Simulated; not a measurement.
Si: single-point calculation

System: Si (C2/m, 4 atoms in the cell).
Method: DFT r2SCAN, scalar-relativistic, plane waves, PAW, no spin polarisation.

The structure derives from an entry of the Crystallography Open Database. It belongs to a series of runs on one base structure; here: mode 4 (117.6 1/cm) frozen in, largest displacement +0.113 A. Figures and captions count atoms from 1; the log counts them from 0 in places.

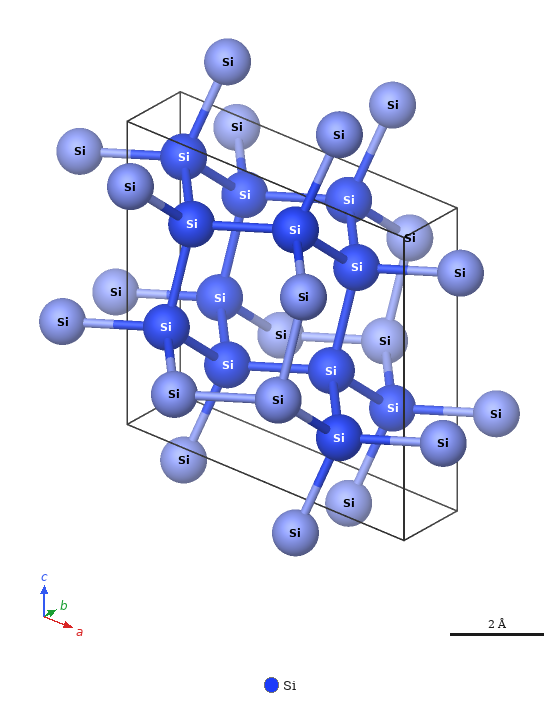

**Figure 1.** The input geometry (ball-and-stick view of the cell 2 times as large as that of the calculation, set on its symmetry axes, seen slightly off an axis; neighbours outside the cell are drawn fainter). An atom can appear more than once, as a periodic image.

## Input
```yaml
crystal:
  lattice:
    - [0.0, -2.7221053414, -2.7221053414]
    - [-2.7221053414, 0.0, -2.7221053414]
    - [2.7221053414, 2.7221053414, -5.4442106828]
  atoms:
    - { symbol: Si, position: [0.7162555916, 0.7668722213, 0.7499999658] }
    - { symbol: Si, position: [0.2837444084, 0.2331277787, 0.2500000342] }
    - { symbol: Si, position: [0.3412555916, 0.3918722213, 0.8749999658] }
    - { symbol: Si, position: [0.9087444084, 0.8581277787, 0.3750000342] }
basis:
  ecutwfc: 500
kpoints:
  mp_grid: { grid: [12, 12, 8] }
hamiltonian:
  xc: r2scan
scf:
  occupations: { method: gaussian, width: 0.05 }
output:
  forces: true
  stress: true
  eigenvalues: true
  write_density: true
  write_potential: true
  elf: true
  volumetric_format: npy
```

Launch command:
```bash
dft run input.yaml --threads 2 --pin off --max-ram 5120MiB --backend cpu --events-out ev --progress --plain --runs-dir out
```

## What the program printed
```
Warning: crystal.symmetry: narrowed to the stabiliser of the k-point mesh — unitary ops 4 → 2; excluded 2 operations that carry a point of the 12×12×8 mesh (shift [0, 0, 0]) off the mesh (the run samples exactly the mesh kpoints.mp_grid names, as under crystal.symmetry.detect: false, and its converged state has the mesh's symmetry, not the crystal's; ε∞, the Born charges and the force constants of a linear response (`dielectric:` by the response, `phonons.method: dfpt`) are averaged over those of the crystal's operations that the state keeps within a tolerance, where `mesh_tensors`, `unaveraged_element` or `gamma_mean_max_change_ev_ang2` stands beside them; a row that `dielectric.field_direction` solves alone is averaged likewise, with nothing beside; a Γ-centred mesh of equal divisions is mapped onto itself by every operation and keeps the whole group, as does a half-shifted one under kpoints.further_shifts: images)
Engine: dft, aarch64-unknown-linux-gnu
Pseudopotentials: kind: paw
Pseudopotential: Si, paw, valence charge 4, recommended cutoff 500 eV (meta_gga), Si.paw
Functional definition: r2SCAN
  parameter k0 = 0.174
  parameter k1 = 0.065
  parameter a1 = 4.9479
  exchange = r2scan_x(k0 = k0, k1 = k1, a1 = a1)
  correlation = r2scan_c
Crystal: 4 atoms, lattice volume = 80.682 Å³
Basis set: ecut = 500 eV, 1973 PW (Γ), exchange–correlation on 120×120×200 points (64 copies of the dense FFT grid, shifted against one another)
Bands: 12, of which v1, the nominal top of the filled ones, is band 8 counted from 1 (7 counted from 0)
Symmetry: 2 space group operations
k-points: 580 of 1152
Non-local potential: Si, projectors of the file, l = 0: 2, l = 1: 2, l = 2: 2
PAW form: soft (Blöchl's): semilocal exchange-correlation on the pseudo side does not see the compensation charge
PAW frozen core: Si, regenerated for the run's functional (the file was generated under x = pbe(κ = 0.804, μ = 0.2195149727645171), c = pbe(β = 0.06672455060314922))
PAW one-centre angular grid: Si, 302 points (default); XC on 160 Gauss nodes
Initial density: superposition of atomic densities (neutral atoms: chi_scale 0, normalization atom), corrected by the library's trained network
Initial wavefunctions: pseudopotential atomic-orbital guess
Functional: x = r2scan, c = r2scan; τ floored in thin density (d = 2e-4 eV/Å³)
SCF iter   1: F=—  HF=-2556.200013 eV  |F-HF|=—  |Δ(HF+E_count)|=         —  Δρ=3.19e-3  dr2=6.25e-3  dr2_τ=2.41e-2  ethr=1.77e-3  ⟨swp⟩=6.5  Hψ=52513  notcnv=0
preconditioner: auto → none  [insulator: Δε(μ)=0.700 eV  Ē_g=8.400 eV  σ=0.050 eV  W_gap=1.00  n_scr=16 (ndim 8)  ℏωp=16.5 eV  f_vac=0.000  D(μ)=0.00/eV (n_scr^D=0)  ε∞_Penn≈4.9]
SCF iter   2: F=—  HF=-2556.229809 eV  |F-HF|=—  |Δ(HF+E_count)|=   2.98e-2  Δρ=1.83e-3  dr2=1.86e-3  dr2_τ=9.20e-6  ethr=3.91e-5  ⟨swp⟩=2.0  Hψ=18560  notcnv=0
SCF iter   3: F=—  HF=-2556.229748 eV  |F-HF|=—  |Δ(HF+E_count)|=   6.05e-5  Δρ=2.49e-4  dr2=9.85e-5  dr2_τ=1.31e-6  ethr=1.16e-5  ⟨swp⟩=2.0  Hψ=11562  notcnv=0
SCF iter   4: F=—  HF=-2556.229766 eV  |F-HF|=—  |Δ(HF+E_count)|=   1.78e-5  Δρ=1.47e-4  dr2=9.40e-5  dr2_τ=3.26e-7  ethr=6.16e-7  ⟨swp⟩=2.2  Hψ=10427  notcnv=0
SCF iter   5: F=—  HF=-2556.229746 eV  |F-HF|=—  |Δ(HF+E_count)|=   1.99e-5  Δρ=4.80e-5  dr2=4.98e-6  dr2_τ=6.79e-9  ethr=5.87e-7  ⟨swp⟩=2.2  Hψ=9263  notcnv=0
SCF iter   6: F=—  HF=-2556.229746 eV  |F-HF|=—  |Δ(HF+E_count)|=   1.53e-7  Δρ=1.28e-5  dr2=1.51e-7  dr2_τ=9.49e-10  ethr=3.11e-8  ⟨swp⟩=2.1  Hψ=9503  notcnv=0
SCF iter   7: F=-2556.229746 eV  HF=-2556.229746 eV  |F-HF|=3.80e-9  |Δ(HF+E_count)|=   5.69e-8  Δρ=3.41e-6  dr2=5.48e-9  dr2_τ=7.21e-11  ethr=6.25e-10  ⟨swp⟩=10.2  Hψ=54270  notcnv=0
SCF 1 converged in 7 iterations: F = -2556.229746 eV  dr2 = 5.48e-9
  greatest PAW one-centre occupation: 0.644 electrons in one spin orbital (limit 2), on the Si atom at site 2 (counted from 0), in its partial waves of l = 0
```

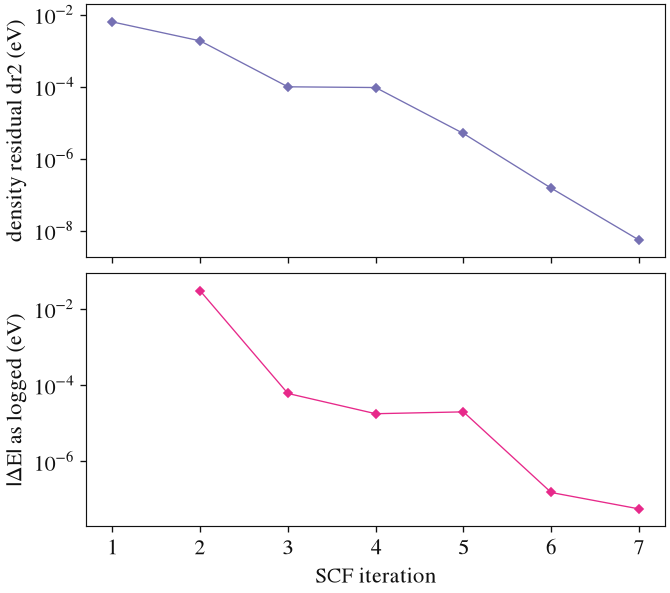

**Figure 2.** Convergence of the self-consistent field: density residual dr2 and size of the energy change against the SCF iteration. The residual falls at every step.

```
SCF converged after 7 iterations
Free energy (F): -2556.229746 eV
Harris-Foulkes:  -2556.229746 eV  (|F-HF|=3.80e-9)
Internal energy: -2556.229746 eV  (E = F + TS)
E sigma→0 (E₀):  -2556.229746 eV
Fermi energy:    6.486351 eV
--- Per-component energies (eV) ---
  E_band       = 12.968998
  E_kinetic    = 161.425918
  E_local      = -106.822914  (includes V_loc(G=0)·N_el)
  E_nonlocal   = 99.916936
  E_hartree    = 29.732377
  E_xc         = -205.940258
  E_vxc        = -198.860377  (∫ρ·V_xc dr)
  E_paw        = -2077.988340  (= ΣΔE_a)
  E_vpaw       = -9.935682  (= ΣTr[D̂ρ^β])
  E_aug_tail   = 0.000017  (compensation charges beyond the density's cutoff)
  E_vtau       = 7.780370  (kinetic-family band-sum trace: ∫τ·v_τ [+ j·A + Jᵃ·Aᵃ] dr)
  E_ewald      = -456.247749
  E_core_change = -0.305732  (= ΣΔE_core)
  E_smearing   = -0.000000  (= −TS)
  E_closure    = 0.000000  (closes the sum)
  Σ components = -2556.229746   (vs F -2556.229746, Δ=0.00e0)
--- Forces (eV/Å), atoms counted from 1 ---
  atom   1  Si     0.02646858    -0.17418970    -0.02646192
  atom   2  Si    -0.11028793     0.09896005     0.11029341
  atom   3  Si     0.11028793    -0.09896005    -0.11029341
  atom   4  Si    -0.02646858     0.17418970     0.02646192
  max |Σ_I F_I| component: 6.94e-18 eV/Å
--- Stress (GPa, compression-positive) ---
       -0.189574      -0.136244       0.256375
       -0.136244      -0.342585       0.136250
        0.256375       0.136250      -0.189568
  P = ⅓ Tr σ = -0.2406 GPa (-2.406 kbar)
--- Band table (eV; the first three rows and the last of 580) ---
  k-point 0: bands = ["-6.4012", "-3.9754", "-1.1349", "4.8208", "4.8256", "6.0172", "6.0608", "6.1213", "7.9659", "8.8094", "8.8364", "8.8393"]
  k-point 1: bands = ["-6.3476", "-4.1833", "-0.8259", "4.8491", "4.8535", "5.5753", "5.9446", "5.9778", "7.9784", "8.8988", "8.9527", "8.9606"]
  k-point 2: bands = ["-6.1877", "-4.6347", "-0.0726", "4.4688", "4.9326", "4.9360", "5.7556", "5.7762", "8.0411", "8.8037", "9.2254", "9.2627"]
  k-point 579: bands = ["-3.5977", "-3.5067", "-0.6310", "-0.4920", "2.3672", "2.4910", "3.7695", "3.7799", "7.7877", "7.8166", "10.7161", "10.9168"]
```

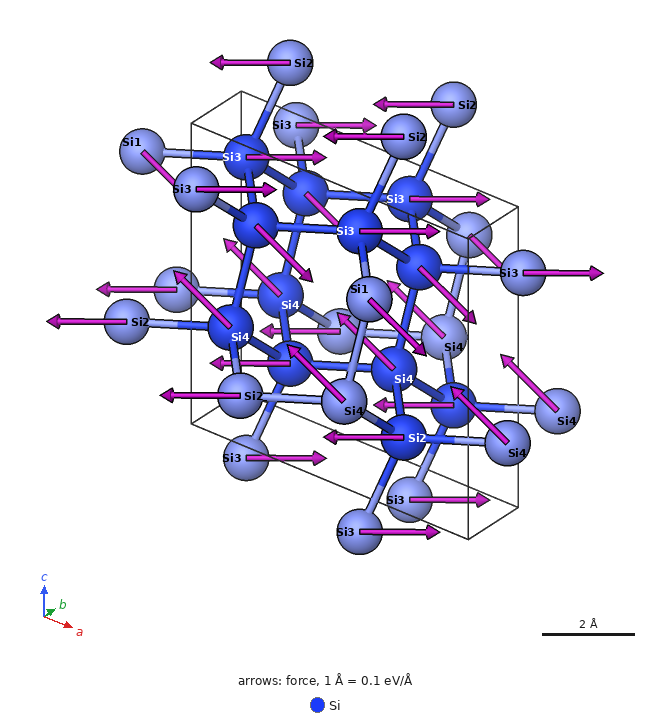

**Figure 3.** Forces on the atoms as pink arrows (ball-and-stick view of the cell 2 times as large as that of the calculation, set on its symmetry axes, seen slightly off an axis; neighbours outside the cell are drawn fainter; atoms are numbered from 1 in the order of the input). The largest act on Si2, Si3 (0.18 eV/Å); Si1, Si4 (0.18 eV/Å). The geometry is not a stationary point of this energy.

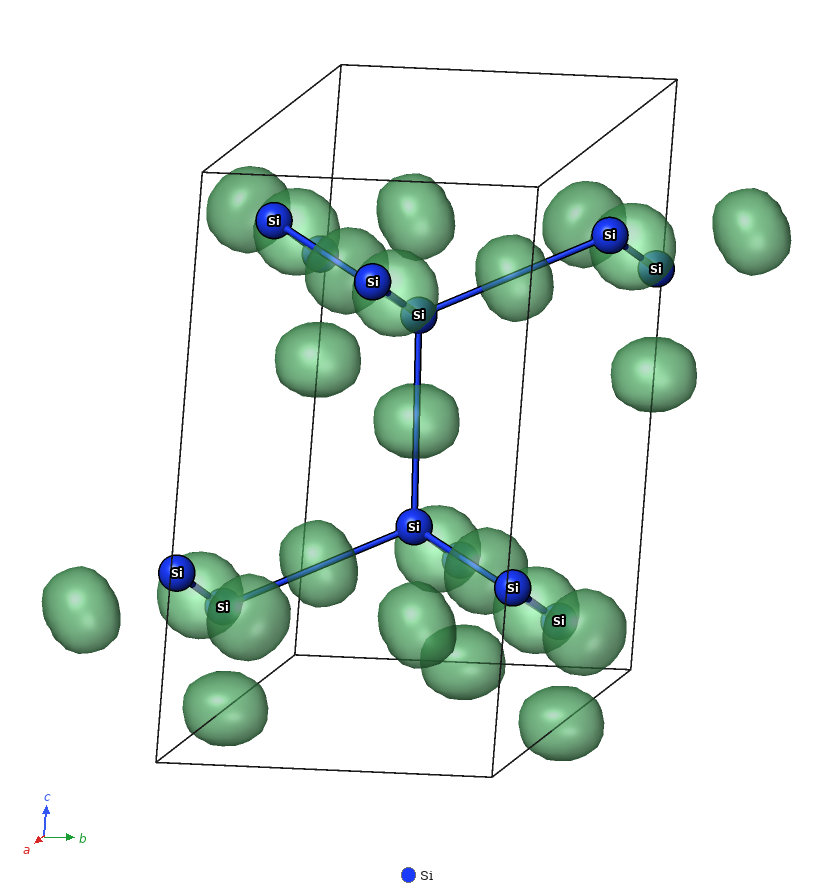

**Figure 4.** Isosurface of the ELF at 0.9 (green), seen slightly off an axis. Only the valence region is drawn (cores and ρ < 0.01 e/Å³ removed). Sticks mark near contacts. The outline is the cell set on symmetry axes. The ELF exceeds this value in 16 regions between bonded Si–Si atoms (shared pairs), counted in one cell of 8 atoms.  Values along the shortest contacts: Si–Si (2.36 Å): the ELF peaks at about 0.95 between the atoms, which marks localised, shared-pair bonding. Core electrons are frozen (PAW), so the fields are smoothed inside the atomic spheres.

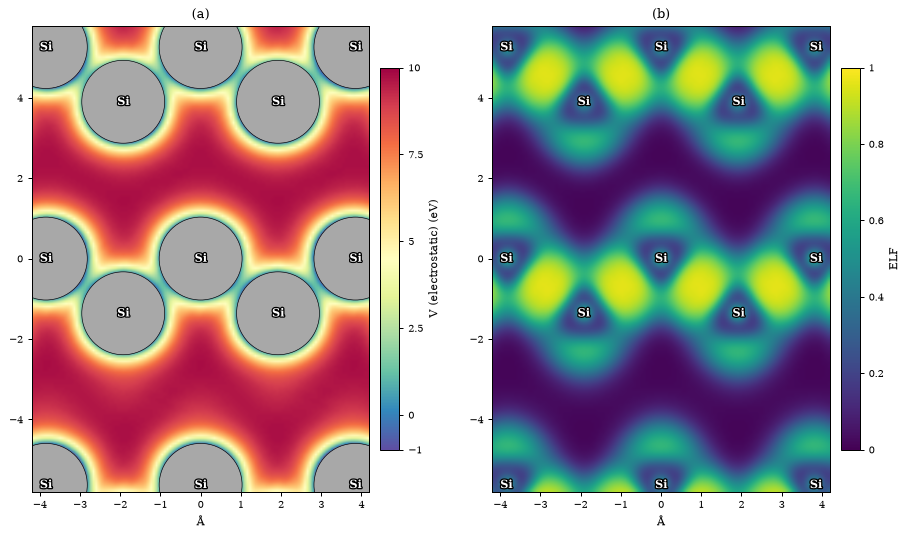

**Figure 5.** (a) electrostatic potential energy of an electron; (b) ELF on the (101) plane of the conventional cell. Grey discs, where drawn, cover atomic cores. Atoms in the plane: Si. Outside the cores the potential energy rises away from the atoms and is highest about 2.3 Å from the nearest atoms; outside the discs it spans about 10 eV, and its zero is arbitrary.

## Results in brief

```tsv
quantity	value
outcome	converged
space group (tolerance 0.01 Å)	C2/m (12)
electrons treated	16
free energy	−2556.2297 eV
Fermi energy	6.486 eV
gap on the k-point mesh	0.73 eV
pressure	−0.24 GPa
largest force (length of the vector)	0.185 eV/Å
hardware	2 threads of Arm Neoverse V2, 24 GiB of memory available, shared host
wall time	37 s (CPU time 74 s)
peak memory	1 GiB
```

Warnings of the run: the k-point mesh lowers the symmetry that the run can use.
